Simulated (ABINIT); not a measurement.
# Quasiparticle gap of GaP (P6_3mc) in ABINIT, part 2 of 3

Aim: the G0W0 gap of GaP (P6_3mc) on LDA, step by step.

ABINIT 10.8.3; LDA and many-body steps on it, plane waves. Known limits of the many-body steps: not at the basis limit; no spin-orbit coupling; coarse k mesh.

So far. Step 2 (Ground state): The gap is direct, at Γ.

## 3. Bands along the symmetry lines

Level of this step: DFT, LDA, plane waves, norm-conserving pseudopotentials (ABINIT).

Levels along a band path, at the cheap level, show where the edges lie and whether the meshes to come will hold them.

Input file run.abi:

```
acell 3*1.0 Angstrom
rprim 
  3.841718884622 -0.000000000005 0.000000000000
  -1.920859442307 3.327026148284 0.000000000000
  0.000000000000 0.000000000000 6.332932730000
ntypat 2
znucl 31 15
natom 4
typat 1 1 2 2
xred 
  0.666666666667 0.333333333333 0.500054490000
  0.333333333333 0.666666666667 0.000054490000
  0.666666666667 0.333333333333 0.873945510000
  0.333333333333 0.666666666667 0.373945510000
pp_dirpath "pseudos"
pseudos "Ga.upf, P.upf"
ecut 45
iscf -2
irdden 1
kptopt 0
nkpt 75
kpt 
  0.00000000 0.00000000 0.00000000
  0.06250000 0.00000000 0.00000000
  0.12500000 0.00000000 0.00000000
  0.18750000 0.00000000 0.00000000
  0.25000000 0.00000000 0.00000000
  0.31250000 0.00000000 0.00000000
  0.37500000 0.00000000 0.00000000
  0.43750000 0.00000000 0.00000000
  0.50000000 0.00000000 0.00000000
  0.47916667 0.04166667 0.00000000
  0.45833333 0.08333333 0.00000000
  0.43750000 0.12500000 0.00000000
  0.41666666 0.16666666 0.00000000
  0.39583333 0.20833333 0.00000000
  0.37500000 0.25000000 0.00000000
  0.35416666 0.29166666 0.00000000
  0.33333333 0.33333333 0.00000000
  0.29166666 0.29166666 0.00000000
  0.25000000 0.25000000 0.00000000
  0.20833333 0.20833333 0.00000000
  0.16666666 0.16666666 0.00000000
  0.12500000 0.12500000 0.00000000
  0.08333333 0.08333333 0.00000000
  0.04166667 0.04166667 0.00000000
  0.00000000 0.00000000 0.00000000
  0.00000000 0.00000000 0.06250000
  0.00000000 0.00000000 0.12500000
  0.00000000 0.00000000 0.18750000
  0.00000000 0.00000000 0.25000000
  0.00000000 0.00000000 0.31250000
  0.00000000 0.00000000 0.37500000
  0.00000000 0.00000000 0.43750000
  0.00000000 0.00000000 0.50000000
  0.06250000 0.00000000 0.50000000
  0.12500000 0.00000000 0.50000000
  0.18750000 0.00000000 0.50000000
  0.25000000 0.00000000 0.50000000
  0.31250000 0.00000000 0.50000000
  0.37500000 0.00000000 0.50000000
  0.43750000 0.00000000 0.50000000
  0.50000000 0.00000000 0.50000000
  0.47916667 0.04166667 0.50000000
  0.45833333 0.08333333 0.50000000
  0.43750000 0.12500000 0.50000000
  0.41666666 0.16666666 0.50000000
  0.39583333 0.20833333 0.50000000
  0.37500000 0.25000000 0.50000000
  0.35416666 0.29166666 0.50000000
  0.33333333 0.33333333 0.50000000
  0.29166666 0.29166666 0.50000000
  0.25000000 0.25000000 0.50000000
  0.20833333 0.20833333 0.50000000
  0.16666666 0.16666666 0.50000000
  0.12500000 0.12500000 0.50000000
  0.08333333 0.08333333 0.50000000
  0.04166667 0.04166667 0.50000000
  0.00000000 0.00000000 0.50000000
  0.50000000 0.00000000 0.50000000
  0.50000000 0.00000000 0.43750000
  0.50000000 0.00000000 0.37500000
  0.50000000 0.00000000 0.31250000
  0.50000000 0.00000000 0.25000000
  0.50000000 0.00000000 0.18750000
  0.50000000 0.00000000 0.12500000
  0.50000000 0.00000000 0.06250000
  0.50000000 0.00000000 0.00000000
  0.33333333 0.33333333 0.50000000
  0.33333333 0.33333333 0.43750000
  0.33333333 0.33333333 0.37500000
  0.33333333 0.33333333 0.31250000
  0.33333333 0.33333333 0.25000000
  0.33333333 0.33333333 0.18750000
  0.33333333 0.33333333 0.12500000
  0.33333333 0.33333333 0.06250000
  0.33333333 0.33333333 0.00000000
istwfk *1
nband 33
nbdbuf 2
tolwfr 1e-08
nstep 40
prtwf 0
prtvol 0
indata_prefix "in"
outdata_prefix "out"
tmpdata_prefix "tmp"
```

On the command line:

```
$ OMP_NUM_THREADS=1 mpirun -n 4 abinit run.abi > log
```

Numbers of over 12 decimals in the logs are rounded to 6 here.

The program printed:

```text
.Version 10.8.3 of ABINIT. v10.8.2 released Aug 2026.

 Symmetries : space group P6_3 m c (#186); Bravais hP (primitive hexag.)
[... echo of the input left out ...]
== DATASET  1 ==================================================================
-   mpi_nproc: 4, omp_nthreads: 1 (-1 if OMP is not activated)

--- !DatasetInfo
iteration_state: {dtset: 1, }
dimensions: {natom: 4, nkpt: 75, mband: 33, nsppol: 1, nspinor: 1, nspden: 1, mpw: 7911, }
cutoff_energies: {ecut:  45.0, pawecutdg:  -1.0, }
electrons: {nelect:   5.20000000E+01, charge:   0.00000000E+00, occopt:   1.00000000E+00, tsmear:   1.00000000E-02, }

 Real(R)+Recip(G) space primitive vectors, cartesian coordinates (Bohr,Bohr^-1):
 R(1)=  7.2597965  0.0000000  0.0000000  G(1)=  0.1377449  0.0795271  0.0000000
 R(2)= -3.6298983  6.2871682  0.0000000  G(2)=  0.0000000  0.1590541  0.0000000
 R(3)=  0.0000000  0.0000000 11.9675084  G(3)=  0.0000000  0.0000000  0.0835596
 Unit cell volume ucvol=  5.4623972E+02 bohr^3
 Angles (23,13,12)=  9.00000000E+01  9.00000000E+01  1.20000000E+02 degrees

 getcut: wavevector=  0.0000  0.0000  0.0000  ngfft=  45  45  75
         ecut(hartree)=     45.000   => boxcut(ratio)=   2.00704

--- Pseudopotential description ------------------------------------------------
- Ga Generated using ONCVPSP code by D. R. Hamann
- 31.00000  21.00000  180309                  znucl, zion, pspdat
12 -1012 2 -1 1858                            pspcod,pspxc,lmax,lloc,mmax
     nproj     2     2     2
  pspatm : epsatm=   21.89818218
         --- l  ekb(1:nproj) -->
             0    4.942386   -1.222782
             1   -5.724586   -1.365263
             2  -10.663097   -3.851155
 pspatm: atomic psp has been read  and splines computed

- P Generated using ONCVPSP code by D. R. Hamann
- 15.00000   5.00000  180309                  znucl, zion, pspdat
12 -1012 2 -1 1298                            pspcod,pspxc,lmax,lloc,mmax
     nproj     2     2     2
  pspatm : epsatm=    7.03163270
         --- l  ekb(1:nproj) -->
[...]
pspatm: atomic psp has been read  and splines computed

--------------------------------------------------------------------------------

================================================================================
 prteigrs : about to open file out_EIG
 Non-SCF case, kpt    1 (  0.00000  0.00000  0.00000), residuals and eigenvalues=
  3.25E-09  5.51E-09  3.92E-09  5.07E-09  2.17E-09  4.45E-09  1.58E-09  3.31E-09
  6.84E-09  8.01E-09  7.22E-09  9.75E-09  3.01E-09  8.00E-09  9.32E-09  8.19E-09
  3.76E-09  3.63E-09  9.34E-09  4.97E-09  6.63E-09  3.12E-09  9.27E-09  3.77E-09
[...]
2.29E-07
 -5.0602E+00 -5.0602E+00 -3.2649E+00 -3.2649E+00 -3.2648E+00 -3.2648E+00
 -3.2648E+00 -3.2648E+00 -3.5645E-01 -3.5352E-01 -3.5338E-01 -3.5338E-01
 -3.5287E-01 -3.5287E-01 -3.5042E-01 -3.5042E-01 -3.4976E-01 -3.4976E-01
[...]
1.12E-06
[...]
Non-SCF case, kpt   74 (  0.33333  0.33333  0.06250), residuals and eigenvalues=
[...]
Non-SCF case, kpt   75 (  0.33333  0.33333  0.00000), residuals and eigenvalues=
[...]
-1.7363E-01 -1.7363E-01 -3.8493E-02 -3.8493E-02  1.5784E-02  7.3988E-02
  7.3988E-02  8.3311E-02  2.6618E-01  3.6928E-01  3.6928E-01  4.3537E-01
[...]
--- !ResultsGS
iteration_state: {dtset: 1, }
comment   : Summary of ground state results
lattice_vectors:
- [  7.2597965,  -0.0000000,   0.0000000, ]
- [ -3.6298983,   6.2871682,   0.0000000, ]
- [  0.0000000,   0.0000000,  11.9675084, ]
lattice_lengths: [   7.25980,    7.25980,   11.96751, ]
lattice_angles: [ 90.000,  90.000, 120.000, ] # degrees, (23, 13, 12)
lattice_volume:   5.4623972E+02
convergence: {deltae:  0.000E+00, res2:  0.000E+00, residm:  9.998E-09, diffor:  0.000E+00, }
etotal    :  -5.09847610E+02
entropy   :   0.00000000E+00
fermie    :   1.90282554E-01
cartesian_stress_tensor: null
pressure_GPa: null
xred      :
- [  6.6667E-01,   3.3333E-01,   5.0005E-01, Ga]
- [  3.3333E-01,   6.6667E-01,   5.4490E-05, Ga]
- [  6.6667E-01,   3.3333E-01,   8.7395E-01,  P]
- [  3.3333E-01,   6.6667E-01,   3.7395E-01,  P]
cartesian_forces: null
force_length_stats: {min: null, max: null, mean: null, }

 Integrated electronic density in atomic spheres:
 ------------------------------------------------
 Atom  Sphere_radius  Integrated_density
[...]
================================================================================

 ----iterations are completed or convergence reached----

 Mean square residual over all n,k,spin=   52.131E-10; max=  99.977E-10
 reduced coordinates (array xred) for    4 atoms
[...]
0.666666666667      0.333333333333      0.873945510000
       0.333333333333      0.666666666667      0.373945510000

 cartesian coordinates (angstrom) at end:
    1      1.920859     1.109009     3.166811
    2      2.67e-12     2.218017     0.000345082
    3      1.920859     1.109009     5.534638
    4      2.67e-12     2.218017     2.368172
 length scales=  1.889726125908  1.889726125908  1.889726125908 bohr
              =  1.000000000000  1.000000000000  1.000000000000 angstroms
 prteigrs : about to open file out_EIG
 Eigenvalues (hartree) for nkpt=  75  k points:
 kpt#   1, nband= 33, wtk=  1.00000, kpt=  0.0000  0.0000  0.0000 (reduced coord)
[...]
kpt#   2, nband= 33, wtk=  1.00000, kpt=  0.0625  0.0000  0.0000 (reduced coord)
[...]
kpt#   3, nband= 33, wtk=  1.00000, kpt=  0.1250  0.0000  0.0000 (reduced coord)
[...]
kpt#  74, nband= 33, wtk=  1.00000, kpt=  0.3333  0.3333  0.0625 (reduced coord)
[...]
0.46604
 kpt#  75, nband= 33, wtk=  1.00000, kpt=  0.3333  0.3333  0.0000 (reduced coord)
[...]
-0.35041   -0.34979   -0.17363   -0.17363   -0.03849   -0.03849    0.01578    0.07399
   0.07399    0.08331    0.26618    0.36928    0.36928    0.43537    0.44014    0.44014
   0.45378

== END DATASET(S) ==============================================================
================================================================================

 -outvars: echo values of variables after computation  --------
            nband          33
             nkpt          75
          spgroup         186
 [... the other variables as echoed above ...]

 Calculation completed.
```

The job ended after 1.9 min (4 MPI ranks of Arm Neoverse V1, shared host; peak memory 0.59 GiB; 7.4 min of CPU time).

Numbers from this step:

```
gap                        : 1.189 eV
k of the valence top       : 0, 0, 0
k of the conduction bottom : 0, 0, 0
least direct gap           : 1.189 eV
```

The gap is 1.189 eV, as in the run before at this level.

Electronic bands along the path, in eV, zero at the top of the highest filled band:

```csv
point,band 23,band 24,band 25,band 26,band 27,band 28,band 29,band 30
Γ,-1.26,-0.19,0.00,0.00,1.19,1.61,3.55,3.55
M,-4.25,-2.78,-2.52,-1.22,1.37,2.72,3.68,4.55
K,-4.75,-3.16,-3.16,-2.91,2.07,4.87,4.87,6.67
Γ,-1.26,-0.19,0.00,0.00,1.19,1.61,3.55,3.55
A,-0.71,-0.71,-0.71,-0.71,1.96,1.96,4.33,4.33
L,-2.21,-2.21,-2.13,-2.13,1.52,1.52,2.92,2.92
H,-4.02,-4.02,-1.76,-1.76,2.34,2.34,4.67,4.67
A,-0.71,-0.71,-0.71,-0.71,1.96,1.96,4.33,4.33
jump to L,-2.21,-2.21,-2.13,-2.13,1.52,1.52,2.92,2.92
M,-4.25,-2.78,-2.52,-1.22,1.37,2.72,3.68,4.55
jump to H,-4.02,-4.02,-1.76,-1.76,2.34,2.34,4.67,4.67
K,-4.75,-3.16,-3.16,-2.91,2.07,4.87,4.87,6.67
```

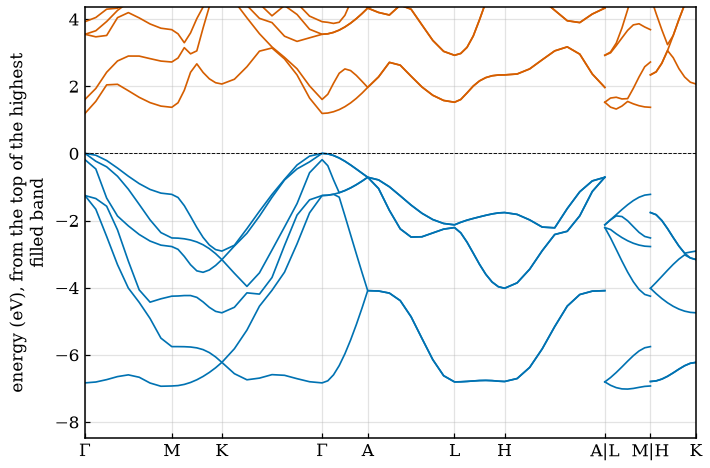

Electronic bands along the path; lines of filled and empty bands in two colours.

## 4. Empty states on the mesh, 3×3×2 mesh, 95 bands

The sums over transitions need many empty states on a uniform mesh; this step solves for them.

Input file run.abi:

```
acell 3*1.0 Angstrom
rprim 
  3.841718884622 -0.000000000005 0.000000000000
  -1.920859442307 3.327026148284 0.000000000000
  0.000000000000 0.000000000000 6.332932730000
ntypat 2
znucl 31 15
natom 4
typat 1 1 2 2
xred 
  0.666666666667 0.333333333333 0.500054490000
  0.333333333333 0.666666666667 0.000054490000
  0.666666666667 0.333333333333 0.873945510000
  0.333333333333 0.666666666667 0.373945510000
pp_dirpath "pseudos"
pseudos "Ga.upf, P.upf"
ecut 45
ngkpt 3 3 2
nshiftk 1
shiftk 0 0 0
kptopt 1
chksymbreak 0
iscf -2
irdden 1
istwfk *1
nband 95
nbdbuf 8
tolwfr 1e-09
nstep 60
prtvol 0
indata_prefix "in"
outdata_prefix "out"
tmpdata_prefix "tmp"
```

The program printed:

```text
.Version 10.8.3 of ABINIT. v10.8.2 released Aug 2026.

 Symmetries : space group P6_3 m c (#186); Bravais hP (primitive hexag.)
[... echo of the input left out ...]
== DATASET  1 ==================================================================
-   mpi_nproc: 4, omp_nthreads: 1 (-1 if OMP is not activated)

--- !DatasetInfo
iteration_state: {dtset: 1, }
dimensions: {natom: 4, nkpt: 6, mband: 95, nsppol: 1, nspinor: 1, nspden: 1, mpw: 7893, }
cutoff_energies: {ecut:  45.0, pawecutdg:  -1.0, }
electrons: {nelect:   5.20000000E+01, charge:   0.00000000E+00, occopt:   1.00000000E+00, tsmear:   1.00000000E-02, }

 Real(R)+Recip(G) space primitive vectors, cartesian coordinates (Bohr,Bohr^-1):
 R(1)=  7.2597965  0.0000000  0.0000000  G(1)=  0.1377449  0.0795271  0.0000000
 R(2)= -3.6298983  6.2871682  0.0000000  G(2)=  0.0000000  0.1590541  0.0000000
 R(3)=  0.0000000  0.0000000 11.9675084  G(3)=  0.0000000  0.0000000  0.0835596
 Unit cell volume ucvol=  5.4623972E+02 bohr^3
 Angles (23,13,12)=  9.00000000E+01  9.00000000E+01  1.20000000E+02 degrees

 getcut: wavevector=  0.0000  0.0000  0.0000  ngfft=  45  45  75
         ecut(hartree)=     45.000   => boxcut(ratio)=   2.00704

--- Pseudopotential description ------------------------------------------------
- Ga Generated using ONCVPSP code by D. R. Hamann
- 31.00000  21.00000  180309                  znucl, zion, pspdat
12 -1012 2 -1 1858                            pspcod,pspxc,lmax,lloc,mmax
     nproj     2     2     2
  pspatm : epsatm=   21.89818218
         --- l  ekb(1:nproj) -->
             0    4.942386   -1.222782
             1   -5.724586   -1.365263
             2  -10.663097   -3.851155
 pspatm: atomic psp has been read  and splines computed

- P Generated using ONCVPSP code by D. R. Hamann
- 15.00000   5.00000  180309                  znucl, zion, pspdat
12 -1012 2 -1 1298                            pspcod,pspxc,lmax,lloc,mmax
     nproj     2     2     2
  pspatm : epsatm=    7.03163270
         --- l  ekb(1:nproj) -->
[...]
pspatm: atomic psp has been read  and splines computed

--------------------------------------------------------------------------------

================================================================================
 prteigrs : about to open file out_EIG
 Non-SCF case, kpt    1 (  0.00000  0.00000  0.00000), residuals and eigenvalues=
  3.52E-10  2.93E-10  6.62E-10  7.03E-10  4.65E-10  5.30E-10  4.37E-10  6.20E-10
  4.87E-10  5.24E-10  3.58E-10  7.37E-10  3.84E-10  5.34E-10  5.51E-10  6.22E-10
  3.15E-10  5.07E-10  7.83E-10  2.54E-10  1.12E-10  1.83E-10  3.18E-10  3.42E-10
[...]
5.21E-09  7.33E-07  6.56E-08  4.13E-07  2.93E-05  6.73E-05  8.73E-05
 -5.0602E+00 -5.0602E+00 -3.2649E+00 -3.2649E+00 -3.2648E+00 -3.2648E+00
 -3.2648E+00 -3.2648E+00 -3.5645E-01 -3.5352E-01 -3.5338E-01 -3.5338E-01
 -3.5287E-01 -3.5287E-01 -3.5042E-01 -3.5042E-01 -3.4976E-01 -3.4976E-01
[...]
1.5723E+00  1.5723E+00  1.5860E+00  1.5860E+00  1.6320E+00  1.6661E+00
  1.6661E+00  1.6912E+00  1.7139E+00  1.7168E+00  1.7168E+00  1.7544E+00
  1.7577E+00  1.7577E+00  1.8017E+00  1.8020E+00  1.8193E+00
 prteigrs : prtvol=0 or 1, do not print more k-points.

--- !ResultsGS
iteration_state: {dtset: 1, }
comment   : Summary of ground state results
lattice_vectors:
- [  7.2597965,  -0.0000000,   0.0000000, ]
- [ -3.6298983,   6.2871682,   0.0000000, ]
- [  0.0000000,   0.0000000,  11.9675084, ]
lattice_lengths: [   7.25980,    7.25980,   11.96751, ]
lattice_angles: [ 90.000,  90.000, 120.000, ] # degrees, (23, 13, 12)
lattice_volume:   5.4623972E+02
convergence: {deltae:  0.000E+00, res2:  0.000E+00, residm:  9.964E-10, diffor:  0.000E+00, }
etotal    :  -5.09847610E+02
entropy   :   0.00000000E+00
fermie    :   1.90282554E-01
cartesian_stress_tensor: null
pressure_GPa: null
xred      :
- [  6.6667E-01,   3.3333E-01,   5.0005E-01, Ga]
- [  3.3333E-01,   6.6667E-01,   5.4490E-05, Ga]
- [  6.6667E-01,   3.3333E-01,   8.7395E-01,  P]
- [  3.3333E-01,   6.6667E-01,   3.7395E-01,  P]
cartesian_forces: null
force_length_stats: {min: null, max: null, mean: null, }

 Integrated electronic density in atomic spheres:
 ------------------------------------------------
 Atom  Sphere_radius  Integrated_density
[...]
================================================================================

 ----iterations are completed or convergence reached----

 Mean square residual over all n,k,spin=   45.517E-11; max=  99.640E-11
 reduced coordinates (array xred) for    4 atoms
[...]
0.666666666667      0.333333333333      0.873945510000
       0.333333333333      0.666666666667      0.373945510000

 cartesian coordinates (angstrom) at end:
    1      1.920859     1.109009     3.166811
    2      2.67e-12     2.218017     0.000345082
    3      1.920859     1.109009     5.534638
    4      2.67e-12     2.218017     2.368172
 length scales=  1.889726125908  1.889726125908  1.889726125908 bohr
              =  1.000000000000  1.000000000000  1.000000000000 angstroms
 prteigrs : about to open file out_EIG
 Eigenvalues (hartree) for nkpt=   6  k points:
 kpt#   1, nband= 95, wtk=  0.05556, kpt=  0.0000  0.0000  0.0000 (reduced coord)
[...]
1.45829    1.45829    1.51465    1.51465    1.54678    1.56341    1.57225    1.57225
   1.58603    1.58603    1.63203    1.66610    1.66610    1.69124    1.71393    1.71675
   1.71675    1.75436    1.75775    1.75775    1.80170    1.80201    1.81927
 prteigrs : prtvol=0 or 1, do not print more k-points.

== END DATASET(S) ==============================================================
================================================================================

 -outvars: echo values of variables after computation  --------
            nband          95
             nkpt           6
          spgroup         186
 [... the other variables as echoed above ...]

 Calculation completed.
```

It took 46 s on 4 MPI ranks; peak memory 0.37 GiB; 3.1 min of CPU time.

This step gave:

```yaml
gap: 1.189 eV
k_of_the_valence_top: 0, 0, 0
k_of_the_conduction_bottom: 0, 0, 0
least_direct_gap: 1.189 eV
k_points_computed: 6
lowest_point_of_the_top_converged_band_above_the_valence_top: 39.48 eV
```

On this mesh the gap is 1.189 eV.

(Continued in part 3 of 3.)

[Paths, hosts, dates, memory and timing lines, banners, echoed tables and standing remarks are left out of the program output.]

[Logs are printed without paths, hosts, clocks, repeated set-up lines and the standing remarks that a program may print on its own settings, such as how far it seeks lower states.]

[Runs of the session that timed out or met a known fault of the program may be left out.]

[Hosts, paths, dates, database ids (printed as entryN), source tags and the programs' standing remarks are cut or masked in the printed files.]

[G0W0 gaps are taken among the corrected bands and points alone; a level outside them can change the order at an edge.]

[Where the unnamed code stands beside ABINIT at settings called matched, ABINIT's density can come from a denser mesh and the files from another edition; pairs whose starting gaps differed by over 0.03 eV were left out, so agreement reads better than it is.]
